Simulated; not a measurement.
**AlBH₂ (singlet): correlated methods under varied settings at angle Al2–B1–H3 = 139.8°**

Aim: run AlBH₂ (singlet) at one geometry under a spread of methods and options, and see what each costs and gives.

Computed with an electronic-structure code, Gaussian basis. Level: the settings change from run to run.

6 further runs of the same task are left out: 1 for a mislabelled method, 4 that didn't finish, 1 set aside as unsound or not needed.

## Step 1: The geometry

The geometry derives from a PBE0/def2-TZVP stationary point (not a proven minimum). One angle is set to the value named; bond lengths are kept.

4 atoms, charge 0, spin multiplicity 1.

Atoms are counted from 1 here; the program's logs count them from 0.

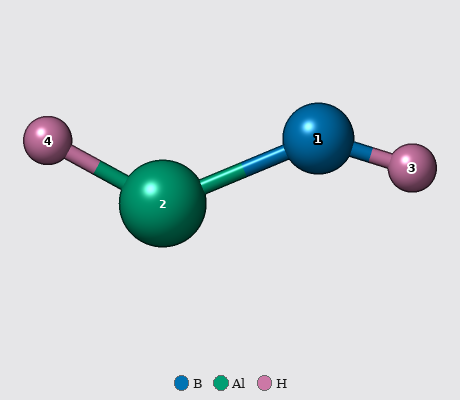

The structure; boron blue, aluminium teal, hydrogen pink; atoms are numbered from 1 in the order of the file.

Coordinates:

| atom | x (Å) | y (Å) | z (Å) |
| --- | --- | --- | --- |
| B1 | 0.0000 | -0.2366 | 1.4274 |
| Al2 | 0.0000 | 0.1163 | -0.5970 |
| H3 | 0.0000 | 0.3668 | 2.4614 |
| H4 | 0.0000 | -0.9435 | -1.7892 |

## Step 2: BCCD(T) on RHF/STO-3G

in.yaml reads:

```yaml
crystal:
  periodic: [false, false, false]
  atoms:
    - {symbol: B, position_ang: [0.000000, -0.236581, 1.427367]}
    - {symbol: Al, position_ang: [0.000000, 0.116336, -0.597031]}
    - {symbol: H, position_ang: [0.000000, 0.366780, 2.461377]}
    - {symbol: H, position_ang: [0.000000, -0.943450, -1.789164]}
basis:
  gaussian: {orbitals: STO-3G}
magnetization: {spin_polarized: false}
hamiltonian: {pseudopotentials: {relativity: scalar}}
correlation: {method: bccd_t, electrons: outside_noble_gas}
accuracy: high
```

On the command line:

```console
dft run in.yaml --threads 1 --pin off --events-out ev --progress --plain --max-ram 2393MiB
```

Output:

```text
Functional definition: HF
  name "HF"
  cite "Fock, Z. Phys. 61, 126 (1930) doi:10.1007/BF01340294"
  parent pbe
  exchange = exact_x
  correlation = 0
263 factors; integrals over basis functions are off by at most 1.4e-8 eV
mean field evaluation 1: about -7200.4101 eV, gradient 1.2e1 eV
mean field evaluation 2: about -7200.4198 eV, gradient 1.2e1 eV
mean field evaluation 4: about -7201.3905 eV, gradient 1.1e0 eV
mean field evaluation 8: about -7201.4030 eV, gradient 2.2e-2 eV
mean field evaluation 16: about -7201.3088 eV, gradient 3.2e0 eV
mean field evaluation 32: about -7201.4030 eV, gradient 4.2e-8 eV
mean field evaluation 64: about -7183.6642 eV, gradient 1.4e1 eV
mean field -7201.40299076 eV, -264.6466786241 hartree, gradient 7.0e-9 eV, S^2 0.000000; 4 other end points of the search recorded, 0 dependent functions left out; unrestricted orbitals would lower it
mean field evaluation 96: about -7201.5012 eV, gradient 1.2e1 eV
determinant -7201.40299076 eV, -264.6466786241 hartree, with singles and doubles -7204.82752125 eV, -264.7725277984 hartree
determinant -7198.33114620 eV, -264.5337904188 hartree, with singles and doubles -7201.94533547 eV, -264.6666094245 hartree
mean field evaluation 128: about -7202.6217 eV, gradient 2.2e-4 eV
mean field evaluation 160: about -7202.6024 eV, gradient 5.2e-1 eV
mean field evaluation 192: about -7202.0930 eV, gradient 2.0e-4 eV
unrestricted determinant -7202.62173279 eV, -264.6914665675 hartree, S^2 0.8316
6 core orbitals not correlated: weight in the atoms' cores, before any rotation towards them, 1.000 or more for the frozen orbitals, at most 0.000 for the correlated occupied ones
reference -7201.40299076 eV, -264.6466786241 hartree; 4, 4 occupied and 6, 6 virtual orbitals, 263 factors
second order -2.18919711 eV of doubles, -0.00000000 eV of singles
cycle   1  -2.80276589 eV  change   -6.9e-1 eV  update   1.1e-1
cycle   2  -3.41076279 eV  change   -6.1e-1 eV  update   6.4e-2
cycle   3  -3.38707462 eV  change    2.4e-2 eV  update   1.8e-2
cycle   4  -3.40416299 eV  change   -1.7e-2 eV  update   8.9e-3
cycle   5  -3.41586529 eV  change   -1.2e-2 eV  update   3.4e-3
cycle   6  -3.40904571 eV  change    6.8e-3 eV  update   1.4e-3
cycle   7  -3.40829573 eV  change    7.5e-4 eV  update   5.1e-4
cycle   8  -3.40959356 eV  change   -1.3e-3 eV  update   2.8e-4
cycle   9  -3.40912804 eV  change    4.7e-4 eV  update   1.7e-4
cycle  10  -3.40914739 eV  change   -1.9e-5 eV  update   9.1e-5
cycle  11  -3.40914120 eV  change    6.2e-6 eV  update   3.6e-5
cycle  12  -3.40916670 eV  change   -2.5e-5 eV  update   1.6e-5
cycle  13  -3.40916660 eV  change    9.5e-8 eV  update   4.8e-6
cycle  14  -3.40916324 eV  change    3.4e-6 eV  update   1.5e-6
cycle  15  -3.40916512 eV  change   -1.9e-6 eV  update   5.1e-7
cycle  16  -3.40916540 eV  change   -2.9e-7 eV  update   2.0e-7
cycle  17  -3.40916534 eV  change    6.2e-8 eV  update   1.0e-7
cycle  18  -3.40916542 eV  change   -7.9e-8 eV  update   5.5e-8
cycle  19  -3.40916530 eV  change    1.2e-7 eV  update   6.3e-8
cycle  20  -3.40916369 eV  change    1.6e-6 eV  update   3.4e-7
cycle  21  -3.40916315 eV  change    5.5e-7 eV  update   1.7e-7
cycle  22  -3.40916289 eV  change    2.5e-7 eV  update   7.7e-8
cycle  23  -3.40916275 eV  change    1.5e-7 eV  update   3.6e-8
cycle  24  -3.40916269 eV  change    5.4e-8 eV  update   1.5e-8
cycle  25  -3.40916272 eV  change   -2.6e-8 eV  update   7.4e-9
cycle  26  -3.40916273 eV  change   -7.6e-9 eV  update   3.7e-9
cycle  27  -3.40916273 eV  change   -6.5e-9 eV  update   2.5e-9
cycle  28  -3.40916274 eV  change   -6.6e-9 eV  update   1.7e-9
cycle  29  -3.40916274 eV  change  -3.3e-11 eV  update  7.4e-10
perturbative correction -0.09028277 eV, -0.0033178307 hartree
WARN: these amplitudes may be one of several solutions (largest doubles amplitude 0.37, level shift 0.55 eV)
Total energy: -7204.90243627 eV, -264.7752808746 hartree
Relativity: scalar
```

Run time: 0.87 s. Hardware: 1 thread of Intel Xeon Platinum 8259CL at 2.50GHz, shared host.

From the report: correlation -3.4994 eV; largest double amplitude 0.37. The report flags that the cluster equations may have other roots.

## Step 3: CASSCF(6,3)/6-31G*

Changes to in.yaml since step 2:

```diff
@@ -8,6 +8,4 @@
 basis:
-  gaussian: {orbitals: STO-3G}
-magnetization: {spin_polarized: false}
-hamiltonian: {pseudopotentials: {relativity: scalar}}
-correlation: {method: bccd_t, electrons: outside_noble_gas}
+  gaussian: {orbitals: "6-31G*", fitting: {mean_field: def2-universal-jkfit}}
+correlation: {active_space: {window: {electrons: 6, orbitals: 3}}}
 accuracy: high
```

The command is unchanged.

Output:

```text
Functional definition: HF
  name "HF"
  cite "Fock, Z. Phys. 61, 126 (1930) doi:10.1007/BF01340294"
  parent pbe
  exchange = exact_x
  correlation = 0
239 factors; integrals over basis functions are off by at most 9.8e-2 eV
mean field evaluation 1: about -7280.9580 eV, gradient 9.8e0 eV
mean field evaluation 2: about -7281.5569 eV, gradient 3.3e0 eV
mean field evaluation 4: about -7281.6452 eV, gradient 2.8e-1 eV
mean field -7281.64634622 eV, -267.5955675463 hartree, gradient 2.7e-8 eV, S^2 0.000000; 0 other end points of the search recorded, 0 dependent functions left out
reference -7281.64634622 eV, -267.5955675463 hartree; 10, 10 occupied and 28, 28 virtual orbitals, 239 factors
state -7281.64634622 eV, -267.5955675463 hartree
Total energy: -7281.64634622 eV, -267.5955675463 hartree
```

Run time: 0.96 s. Hardware: 1 thread of Intel Xeon Platinum 8259CL at 2.50GHz, shared host.

From the report: 1 determinant; active occupations 2.00, 2.00, 2.00. With so small a space the active step adds no correlation: the energy is the mean field's.

## Step 4: BCCD on RHF/def2-SVPD

Changes to in.yaml since step 3:

```diff
@@ -8,4 +8,4 @@
 basis:
-  gaussian: {orbitals: "6-31G*", fitting: {mean_field: def2-universal-jkfit}}
-correlation: {active_space: {window: {electrons: 6, orbitals: 3}}}
-accuracy: high
+  gaussian: {orbitals: def2-SVPD}
+magnetization: {spin_polarized: false}
+correlation: {method: bccd, electrons: outside_noble_gas}
```

Same command.

Output:

```text
Functional definition: HF
  name "HF"
  cite "Fock, Z. Phys. 61, 126 (1930) doi:10.1007/BF01340294"
  parent pbe
  exchange = exact_x
  correlation = 0
571 factors; integrals over basis functions are off by at most 1.1e-3 eV
mean field evaluation 1: about -7278.6701 eV, gradient 1.0e1 eV
mean field evaluation 2: about -7278.6710 eV, gradient 1.0e1 eV
mean field evaluation 4: about -7279.4038 eV, gradient 9.9e-1 eV
mean field evaluation 8: about -7279.4135 eV, gradient 1.9e-4 eV
mean field evaluation 16: about -7279.4124 eV, gradient 3.1e-1 eV
mean field evaluation 32: about -7277.8438 eV, gradient 1.6e-2 eV
mean field -7279.41351263 eV, -267.5135124254 hartree, gradient 8.0e-7 eV, S^2 0.000000; 3 other end points of the search recorded, 0 dependent functions left out; unrestricted orbitals would lower it
determinant -7279.41351263 eV, -267.5135124254 hartree, with singles and doubles -7284.32464998 eV, -267.6939933944 hartree
determinant -7277.84380195 eV, -267.4558266221 hartree, with singles and doubles -7282.80446413 eV, -267.6381275945 hartree
6 core orbitals not correlated: weight in the atoms' cores, before any rotation towards them, 1.000 or more for the frozen orbitals, at most 0.000 for the correlated occupied ones
reference -7279.41351263 eV, -267.5135124254 hartree; 4, 4 occupied and 50, 50 virtual orbitals, 571 factors
second order -3.81118537 eV of doubles, -0.00000000 eV of singles
cycle   1  -4.85891170 eV  change   -8.8e-2 eV  update   2.4e-2
cycle   2  -4.86111631 eV  change   -2.2e-3 eV  update   7.0e-3
cycle   3  -4.86269998 eV  change   -1.6e-3 eV  update   3.5e-3
cycle   4  -4.86283188 eV  change   -1.3e-4 eV  update   1.2e-3
cycle   5  -4.86334749 eV  change   -5.2e-4 eV  update   4.7e-4
cycle   6  -4.86339499 eV  change   -4.7e-5 eV  update   2.2e-4
cycle   7  -4.86345336 eV  change   -5.8e-5 eV  update   8.7e-5
cycle   8  -4.86349441 eV  change   -4.1e-5 eV  update   4.2e-5
cycle   9  -4.86350563 eV  change   -1.1e-5 eV  update   2.3e-5
cycle  10  -4.86350592 eV  change   -2.9e-7 eV  update   1.1e-5
cycle  11  -4.86350559 eV  change    3.3e-7 eV  update   4.7e-6
Total energy: -7284.27701821 eV, -267.6922429591 hartree
```

Run time: 2.6 s. Hardware: 1 thread of Intel Xeon Platinum 8259CL at 2.50GHz, shared host.

From the report: correlation -4.8635 eV; largest double amplitude 0.19.

## Step 5: MP2 on RHF/aug-cc-pVDZ

Changes to in.yaml since step 4:

```diff
@@ -8,4 +8,6 @@
 basis:
-  gaussian: {orbitals: def2-SVPD}
+  gaussian: {orbitals: aug-cc-pVDZ, point_charges: [{charge: 1.00, position_ang: [3.875, -0.762, 0.569]}]}
 magnetization: {spin_polarized: false}
-correlation: {method: bccd, electrons: outside_noble_gas}
+hamiltonian: {pseudopotentials: {relativity: none}}
+correlation: {method: mp2, electrons: outside_noble_gas}
+scf: {lower_state_search: off}
```

Launched as before.

Output:

```text
Functional definition: HF
  name "HF"
  cite "Fock, Z. Phys. 61, 126 (1930) doi:10.1007/BF01340294"
  parent pbe
  exchange = exact_x
  correlation = 0
these checks for a lower state are left out or cut short: stability, starts, cluster_reference, orbital_swaps, neighbouring_geometries, increment
669 factors; integrals over basis functions are off by at most 1.1e-3 eV
mean field evaluation 1: about -7281.1833 eV, gradient 1.2e1 eV
mean field evaluation 2: about -7281.1828 eV, gradient 1.1e1 eV
mean field evaluation 4: about -7282.0738 eV, gradient 1.6e0 eV
mean field evaluation 8: about -7282.0972 eV, gradient 7.4e-3 eV
mean field -7282.09723556 eV, -267.6121374241 hartree, gradient 1.5e-6 eV, S^2 0.000000; 0 other end points of the search recorded, 0 dependent functions left out
6 core orbitals not correlated: weight in the atoms' cores, before any rotation towards them, 1.000 or more for the frozen orbitals, at most 0.000 for the correlated occupied ones
reference -7282.09723556 eV, -267.6121374241 hartree; 4, 4 occupied and 58, 58 virtual orbitals, 669 factors
second order -3.81661619 eV of doubles, -0.00000000 eV of singles
Total energy: -7285.91385175 eV, -267.7523954822 hartree
Checks for a lower state left out: stability, starts, cluster_reference, orbital_swaps, neighbouring_geometries, increment
```

It took 0.72 s on 1 thread of Intel Xeon Platinum 8259CL at 2.50GHz, shared host.

## Step 6: CASSCF(4,6)/6-31G

in.yaml reads:

```yaml
crystal:
  periodic: [false, false, false]
  atoms:
    - {symbol: B, position_ang: [0.000000, -0.236581, 1.427367]}
    - {symbol: Al, position_ang: [0.000000, 0.116336, -0.597031]}
    - {symbol: H, position_ang: [0.000000, 0.366780, 2.461377]}
    - {symbol: H, position_ang: [0.000000, -0.943450, -1.789164]}
basis:
  gaussian: {orbitals: 6-31G, fitting: {mean_field: def2-universal-jkfit}}
correlation: {active_space: {window: {electrons: 4, orbitals: 6}}}
output: {forces: true}
```

The command is unchanged.

Output:

```text
Functional definition: HF
  name "HF"
  cite "Fock, Z. Phys. 61, 126 (1930) doi:10.1007/BF01340294"
  parent pbe
  exchange = exact_x
  correlation = 0
239 factors; integrals over basis functions are off by at most 9.8e-2 eV
mean field evaluation 1: about -7280.3944 eV, gradient 9.0e0 eV
mean field evaluation 2: about -7280.9309 eV, gradient 3.0e0 eV
mean field evaluation 4: about -7281.0121 eV, gradient 2.8e-1 eV
mean field -7281.01348878 eV, -267.5723104645 hartree, gradient 2.1e-6 eV, S^2 0.000000; 0 other end points of the search recorded, 0 dependent functions left out
reference -7281.01348878 eV, -267.5723104645 hartree; 10, 10 occupied and 16, 16 virtual orbitals, 239 factors
state -7282.67374846 eV, -267.6333238823 hartree
the calculation of the forces begins
Total energy: -7282.67374846 eV, -267.6333238823 hartree
Atom 0 at     0.000000    -0.236581     1.427367 Å, force     0.000000    -0.017884     0.907313 eV/Å
Atom 1 at     0.000000     0.116336    -0.597031 Å, force    -0.000000     0.271637    -0.604231 eV/Å
Atom 2 at     0.000000     0.366780     2.461377 Å, force    -0.000000    -0.123611    -0.198521 eV/Å
Atom 3 at     0.000000    -0.943450    -1.789164 Å, force     0.000000    -0.130142    -0.104561 eV/Å
Dipole moment:     0.000000     0.095304     0.030097 e Å
```

Wall time 1.3 s (1 thread of Intel Xeon Platinum 8259CL at 2.50GHz, shared host).

From the report: 225 determinants; active occupations 1.96, 1.76, 0.23, 0.03, 0.02, 0.00.

## Step 7: All runs side by side

Where basis and cores are those of an earlier FCI/6-31G run (-7284.4644 eV), and the state is the same kind, the miss against it is given. † marks a result that the program doubts.

| level | correlated | functions | energy (eV) | from FCI (meV) | time |
| --- | --- | --- | --- | --- | --- |
| BCCD(T) on RHF/STO-3G (relativity set) † | outside noble gas | 16 | -7204.9024 |  | 0.87 s |
| CASSCF(6,3)/6-31G* |  | 38 | -7281.6463 |  | 0.96 s |
| BCCD on RHF/def2-SVPD | outside noble gas | 60 | -7284.2770 |  | 2.6 s |
| MP2 on RHF/aug-cc-pVDZ (beside a point charge) | outside noble gas | 68 | -7285.9139 |  | 0.72 s |
| CASSCF(4,6)/6-31G |  | 26 | -7282.6737 | 1790.7 | 1.3 s |

## Step 8: What came out

| quantity | value |
| --- | --- |
| runs | 5 |
| quickest | MP2 on RHF/aug-cc-pVDZ (beside a point charge), 0.72 s |
| slowest | BCCD on RHF/def2-SVPD, 2.6 s |

What this shows: Total energies in different bases, with other cores or another treatment of relativity can't be set against each other. BCCD on RHF/def2-SVPD took 4 times as long as MP2 on RHF/aug-cc-pVDZ (beside a point charge); the jobs differ in more than the method. Hartree-Fock, CASSCF and CASCI lack dynamic correlation by design.
